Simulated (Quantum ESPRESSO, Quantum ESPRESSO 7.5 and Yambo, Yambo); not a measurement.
# How the form of the self-energy moves the gap of BaTiO3 (P4mm)

How much does the gap of BaTiO3 (P4mm) depend on the approximation to the self-energy?

Calculated with Quantum ESPRESSO 7.5 and Yambo 5.3.0; PBE and many-body steps on it, plane waves.

## Step 1: Starting point

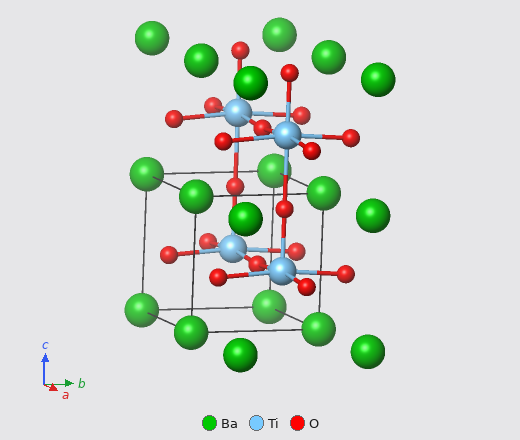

The starting structure, seen slightly off an axis (barium green, titanium blue, oxygen red). 2×1×2 cells are drawn. Some periodic images of atoms are drawn too.

The cell and positions come from the Crystallography Open Database and are kept as given unless a step says otherwise. Spin-orbit coupling is left out unless a step names it.

## Step 2: Empty states on the mesh, 4×4×4 mesh, 287 bands

This step: Quantum ESPRESSO 7.5; DFT, PBE, plane waves, norm-conserving pseudopotentials.

The sums over transitions need many empty states on a uniform mesh; this step solves for them.

Contents of pw.in:

```
&control
  calculation = 'nscf'
  prefix = 'x'
  outdir = 'o'
  pseudo_dir = 'pseudo'
/
&system
  ibrav = 0
  nat = 5
  ntyp = 3
  ecutwfc = 76.0
  nbnd = 287
  force_symmorphic = .true.
/
&electrons
  conv_thr = 1e-9
  electron_maxstep = 80
  diago_full_acc = .true.
  diago_thr_init = 5e-6
/
ATOMIC_SPECIES
  Ba 137.33 Ba.upf
  Ti 47.867 Ti.upf
  O 15.999 O.upf
CELL_PARAMETERS angstrom
  3.9904800000 0.0000000000 0.0000000000
  0.0000000000 3.9904800000 0.0000000000
  0.0000000000 0.0000000000 4.0230300000
ATOMIC_POSITIONS crystal
  Ba 0.0000000000 0.0000000000 0.0000000000
  Ti 0.5000000000 0.5000000000 0.5220000000
  O 0.5000000000 0.5000000000 0.9790000000
  O 0.5000000000 0.0000000000 0.4880000000
  O 0.0000000000 0.5000000000 0.4880000000
K_POINTS automatic
  4 4 4 0 0 0
```

Launch:

```sh
$ OMP_NUM_THREADS=1 mpirun -n 4 pw.x -nk 4 -in pw.in > pw.out
```

Log:

```text
Program PWSCF v.7.5 starts

     This program is part of the open-source Quantum ESPRESSO suite
     for quantum simulation of materials; please cite
         "P. Giannozzi et al., J. Phys.:Condens. Matter 21 395502 (2009);
         "P. Giannozzi et al., J. Phys.:Condens. Matter 29 465901 (2017);
         "P. Giannozzi et al., J. Chem. Phys. 152 154105 (2020);
     in publications or presentations arising from this work. More details at

     Atomic positions and unit cell read from directory:
     o/x.save/

     Message from routine setup:
[...]
52.2417  52.2417  54.2265  54.5769  54.5769  55.3029  55.3029  56.0633
     [... 24 further rows ...]
   145.3299 145.5824 145.5824 145.8906 147.1656 147.1656 147.4259 148.2985
   148.7008 148.7008 148.7238 149.0941 149.4812 149.4812 149.4856

          k = 0.0000 0.2500 0.0000 (  4821 PWs)   bands (ev):

     [... further k-points ...]

     highest occupied, lowest unoccupied level (ev):    10.4956   12.3468

     XML data file, pseudopotentials, collected wavefunctions

=------------------------------------------------------------------------------=
   JOB DONE.
=------------------------------------------------------------------------------=
```

Run time: 79 s. Hardware: 4 MPI ranks of Arm Neoverse V2, shared host; peak memory 0.71 GiB.

This step gave:

```yaml
gap: 1.851 eV
k_of_the_valence_top: -0.5, -0.5, -0.5
k_of_the_conduction_bottom: 0, 0, 0
least_direct_gap: 2.222 eV
k_points_computed: 18
lowest_point_of_the_top_converged_band_above_the_valence_top: 134.6930 eV
```

On this mesh the gap is 1.851 eV.

The density comes from a self-consistent run that is not shown.

## Step 3: Conversion and set-up

This step: Yambo 5.3.0; conversion and set-up on PBE, plane waves, norm-conserving pseudopotentials.

The states are converted to the many-body program's format and the q mesh is built.

Launch:

```sh
$ (cd o/x.save; p2y > p2y.log; mv SAVE ../..); yambo > setup.log
```

Log:

```text
 Yambo, version 5.3.0

 [02] CORE Variables Setup
 =========================

  [02.01] Unit cells
  ==================

  Cell kind             :  Unknown
  Atoms in the cell     :  Ba  Ti  O
  number of Ba atoms    :  1
  number of Ti atoms    :  1
  number of O  atoms    :  3

  List of atomic masses
  Mass of Ba    :  137.3300
  Mass of Ti    :  47.86700
  Mass of O     :  15.99900

  List of atomic coordinates    : [cc]
  Ba1       :  0.000000  0.000000  0.000000  order 1
  Ti1       :  3.770457  3.770457  3.968466  order 2
[...]
K/Q-points units:
 rlu = crystal or reduced units; cc = cartesian coordinates; iku = interal k-units

 Q [ 1]         [rlu]:  0.000000  0.000000  0.000000
 Q [ 2]         [rlu]:  0.000000  0.000000  0.250000
 Q [ 3]         [rlu]:  0.000000  0.000000 -0.500000
[...]
Q [ 8]         [rlu]:  0.000000 -0.500000  0.250000
 Q [ 9]         [rlu]:  0.000000 -0.500000 -0.500000
 Q [10]         [rlu]:  0.250000  0.250000  0.000000
     [... 6 further rows ...]
 Q [17]         [rlu]: -0.500000 -0.500000  0.250000
 Q [18]         [rlu]: -0.500000 -0.500000 -0.500000

  [03.01] X indexes
  =================

   [03.01.01] Sigma indexes
   ========================

 [06] Game Over & Game summary
```

## Step 4: G0W0, Godby-Needs plasmon pole

G0W0 replaces the xc potential by the self-energy, built once from these orbitals. Only a window of levels is corrected, while the sums run over the empty bands that the input names.

This step: G0W0 on PBE, plane waves, norm-conserving pseudopotentials.

Contents of gw2.in:

```
HF_and_locXC
gw0
dyson
ppa
em1d
rim_cut
RandQpts= 1000000
RandGvec= 1 RL
EXXRLvcs= 76 Ry
VXCRLvcs= 304 Ry
Chimod= "HARTREE"
% BndsRnXp
 1 | 129 |
%
NGsBlkXp= 10 Ry
% LongDrXp
 1 | 1 | 1 |
%
% GbndRnge
 1 | 129 |
%
DysSolver= "n"
ExtendOut
PPAPntXp= 27.21138 eV
% QPkrange
 18 | 18 | 19 | 22 |
 1 | 1 | 19 | 22 |
%
```

Launch:

```sh
$ OMP_NUM_THREADS=1 mpirun -n 4 yambo -F gw2.in -J gw2 -C gw2 > gw2.log
```

Log:

```text
 Yambo, version 5.3.0

 [02] CORE Variables Setup
 =========================

  [... cell, symmetries and grids as in the set-up ...]

  [02.05] Energies & Occupations
  ==============================

  [X] === General ===
  [X] Electronic Temperature                        :  0.000000  0.000000 [eV K]
  [X] Bosonic    Temperature                        :  0.000000  0.000000 [eV K]
  [X] Finite Temperature mode                       : no
  [X] El. density                                   :  0.62439E+24 [cm-3]
  [X] Fermi Level                                   :  10.49564 [eV]

  [X] === Gaps and Widths ===
  [X] Conduction Band Min                           :  1.851171 [eV]
  [X] Valence Band Max                              :  0.000000 [eV]
  [X] Filled Bands                                  :  20
  [X] Empty Bands                                   :   21  287
  [X] Direct Gap                                    :  2.221732 [eV]
  [X] Direct Gap localized at k                     :  1
  [X] Indirect Gap                                  :  1.851171 [eV]
  [X] Indirect Gap between kpts                     :  18   1
  [X] Last valence band width                       :  0.967689 [eV]
  [X] 1st conduction band width                     :  2.396446 [eV]

 [03] Transferred momenta grid and indexing
 ==========================================

 IBZ Q-points                                      :  18
 BZ  Q-points                                      :   64

 K/Q-points units:
 rlu = crystal or reduced units; cc = cartesian coordinates; iku = interal k-units

 Q [ 1]         [rlu]:  0.000000  0.000000  0.000000
 Q [ 2]         [rlu]:  0.000000  0.000000  0.250000
 Q [ 3]         [rlu]:  0.000000  0.000000 -0.500000
 Q [ 4]         [rlu]:  0.000000  0.250000  0.000000
 Q [ 5]         [rlu]:  0.000000  0.250000  0.250000
 Q [ 6]         [rlu]:  0.000000  0.250000 -0.500000
 Q [ 7]         [rlu]:  0.000000 -0.500000  0.000000
 Q [ 8]         [rlu]:  0.000000 -0.500000  0.250000
 Q [ 9]         [rlu]:  0.000000 -0.500000 -0.500000
 Q [10]         [rlu]:  0.250000  0.250000  0.000000
     [... 6 further rows ...]
 Q [17]         [rlu]: -0.500000 -0.500000  0.250000
 Q [18]         [rlu]: -0.500000 -0.500000 -0.500000

 [04] Coloumb potential Random Integration (RIM)
 ===============================================

  [04.01] RIM initialization
  ==========================

  * Diagonal components only detected *

  8 x (sBL volume)        :  0.071722 [a.u.]
  sBZ random points       :  1000000
  Points outside the sBZ  :   7992674
  RL volume               :  0.573772 [a.u.]
  Integrated volume       :  0.574298 [a.u.]

  [04.02] RIM integrals
  =====================

  Gamma point sphere radius             :  0.075365 [a.u.]
  Points outside the sphere             :   799811
  [Int_sBZ(q=0) 1/q^2]*(Vol_sBZ)^(-1/3) =:  7.678270
                                 should be <:  7.795600

  Summary of Coulomb integrals for non-metallic bands |Q|[au] RIM/Bare

  Q [1] 0.100000E-4 0.984949 * Q [2] 0.206618 1.046119
  Q [4] 0.208303 1.052505 * Q [5] 0.293396 1.049018
  Q [10] 0.294585 1.050977 * Q [11] 0.359821 1.035731
  Q [3] 0.413236 1.019402 * Q [7] 0.416606 1.019496
  Q [6] 0.462768 1.018035 * Q [8] 0.465029 1.017337
  Q [13] 0.465780 1.017829 * Q [12] 0.507488 1.016008
  Q [14] 0.509551 1.015385 * Q [9] 0.586792 1.011894
  Q [16] 0.589170 1.011790 * Q [15] 0.622667 1.010825
  Q [17] 0.624350 1.010447 * Q [18] 0.719643 1.008389

 [WARNING] [Xp] User bands 1-129 break level degeneracy

 [05] Dipoles
 ============

  [05.01] Setup: observables and procedures
  =========================================

  [WARNING] [x,Vnl] slows the Dipoles computation. To neglect it rename the ns.kb_pp file

 [06] Dynamic Dielectric Matrix (PPA)
 ====================================

 [WR./gw2//ndb.pp]---------------------------------------------------------------
  Brillouin Zone Q/K grids (IBZ/BZ)                :   18   64   18   64
  RL vectors                                       :   5983 [WF]
[...]
X matrix size                                    :  253
  X band range                                     :    1  129
  X e/h energy range                               : -1.000000 -1.000000 [eV]
  X Time ordering                                  : R
  X Hxc Kernel                                     : HARTREE
  X Drude frequency                                :  0.000000  0.000000
  X poles                                          :  100.0000 [o/o]
  RL vectors in the sum                            :   5983
  [r,Vnl] included                                 : yes
  Field direction                                  :  0.577350E-5  0.577350E-5  0.577350E-5
  BZ energy Double Grid                            : no
  BZ energy DbGd points                            : 0
  BZ Q point size factor                           : -1.000000
  X Optical Averaged directions                    : none

 [07] Local Exchange-Correlation + Non-Local Fock
 ================================================

 [VXC] Plane waves :   38715
 [EXS] Plane waves :   4897

 QP @ state[ 1 ] K range:  1  1
 QP @ state[ 1 ] b range:  19  22
 QP @ state[ 2 ] K range:  18  18
 QP @ state[ 2 ] b range:  19  22

 [xc] Functional : Perdew, Burke & Ernzerhof(X)+Perdew, Burke & Ernzerhof(C)
 [xc] LIBXC used to calculate xc functional
  PP Number of Atomic Species                      :  3
  NLCC RL compoments                               :   38715
  PP Number of Atomic Species                      :  3
  NLCC RL compoments                               :   38715

 [xc] E_xc :  -21.67922 [Ha]
      E_xc :  -43.35844 [Ry]

  Local XC kind (lXC) : Perdew, Burke & Ernzerhof(X)+Perdew, Burke & Ernzerhof(C)
  Non-Local XC kind (nlXC) : Hartree-Fock

  Corrections @ K [1] :  [eV]
 <19|nlXC|19> = -24.43206  0.17587E-16 <19|lXC|19> = -20.00498 -0.37763E-15
 <20|nlXC|20> = -24.43191 -0.27935E-17 <20|lXC|20> = -20.00498 -0.18882E-15
 <21|nlXC|21> = -11.39896  0.23850E-17 <21|lXC|21> = -18.77475  0.000000
 <22|nlXC|22> = -12.09061 -0.10896E-17 <22|lXC|22> = -19.06031  0.37763E-15

  Corrections @ K [18] :  [eV]
 <19|nlXC|19> = -24.90329  0.24303E-16 <19|lXC|19> = -19.96286 -0.37763E-15
 <20|nlXC|20> = -24.96123  0.24942E-17 <20|lXC|20> = -20.00654  0.18882E-15
 <21|nlXC|21> = -13.09651 -0.83928E-18 <21|lXC|21> = -21.85264  0.000000
 <22|nlXC|22> = -13.21928  0.47049E-18 <22|lXC|22> = -21.85357 -0.18882E-15

  [07.01] Hartree-Fock occupations report
  =======================================

  [Hartree-Fock] === General ===
  [Hartree-Fock] Electronic Temperature             :  0.000000  0.000000 [eV K]
  [Hartree-Fock] Bosonic    Temperature             :  0.000000  0.000000 [eV K]
  [Hartree-Fock] Finite Temperature mode            : no
  [Hartree-Fock] El. density                        :  0.62439E+24 [cm-3]
  [Hartree-Fock] Fermi Level                        :  10.49564 [eV]

  [Hartree-Fock] === Gaps and Widths ===
  [Hartree-Fock] Conduction Band Min                :  1.925171 [eV]
  [Hartree-Fock] Valence Band Max                   : -0.036277 [eV]
  [Hartree-Fock] Filled Bands                       :  20
  [Hartree-Fock] Empty Bands                        :   21  287
  [Hartree-Fock] Direct Gap                         :  2.473257 [eV]
  [Hartree-Fock] Direct Gap localized at k          :  2
  [Hartree-Fock] Indirect Gap                       :  1.961449 [eV]
  [Hartree-Fock] Indirect Gap between kpts          :  17   2
  [Hartree-Fock] Last valence band width            :  4.918411 [eV]
  [Hartree-Fock] 1st conduction band width          :  11.07858 [eV]

 [08] Dyson equation: Newton solver
 ==================================

  [08.01] G0W0 (W PPA)
  ====================

  [  GW  ] Bands range     :    1  129
  [GW/PPA] G damping       :  0.100000 [eV]

  QP @ state[ 1 ] K range:  1  1
  QP @ state[ 1 ] b range:  19  22
  QP @ state[ 2 ] K range:  18  18
  QP @ state[ 2 ] b range:  19  22

   Sc/G bands                                       :    1  129
   Sc/G damping                                     :  0.100000 ev
   Sc bands terminator                              : no
   Sx RL components                                 :   4897

   QP @ state[ 1 ] K range                          :  1  1
   QP @ state[ 1 ] b range                          :  19  22
   QP @ state[ 2 ] K range                          :  18  18
   QP @ state[ 2 ] b range                          :  19  22
   GF energies kind                                 : Perdew, Burke & Ernzerhof(X)+Perdew, Burke & Ernzerhof(C)
   GF WF`s kind                                     : Perdew, Burke & Ernzerhof(X)+Perdew, Burke & Ernzerhof(C)
   Xs energies kind                                 : Perdew, Burke & Ernzerhof(X)+Perdew, Burke & Ernzerhof(C)
   Xs WF`s kind                                     : Perdew, Burke & Ernzerhof(X)+Perdew, Burke & Ernzerhof(C)

 [11] Game Over & Game summary
```

This step gave:

- G0W0 gap on the points computed: 3.334 eV
- starting gap on the mesh: 1.851 eV
- k of the valence top: -0.5, -0.5, -0.5
- k of the conduction bottom: 0, 0, 0
- least direct G0W0 gap on the computed points: 3.717 eV
- Z at the valence top: 0.7641
- Z at the conduction bottom: 0.7786

The gap on the mesh goes from 1.85 eV to 3.33 eV, a correction of +1.48 eV.

(Part 1 of 2 ends here.)

[Paths, hosts, dates, memory and timing lines, banners, echoed tables and standing remarks are left out of the program output.]

[Logs are printed without paths, hosts, clocks, repeated set-up lines and the standing remarks that a program may print on its own settings, such as how far it seeks lower states.]

[Runs of the session that timed out or met a known fault of the program may be left out.]

[Hosts, paths, dates, database ids (printed as entryN), source tags and the programs' standing remarks are cut or masked in the printed files.]
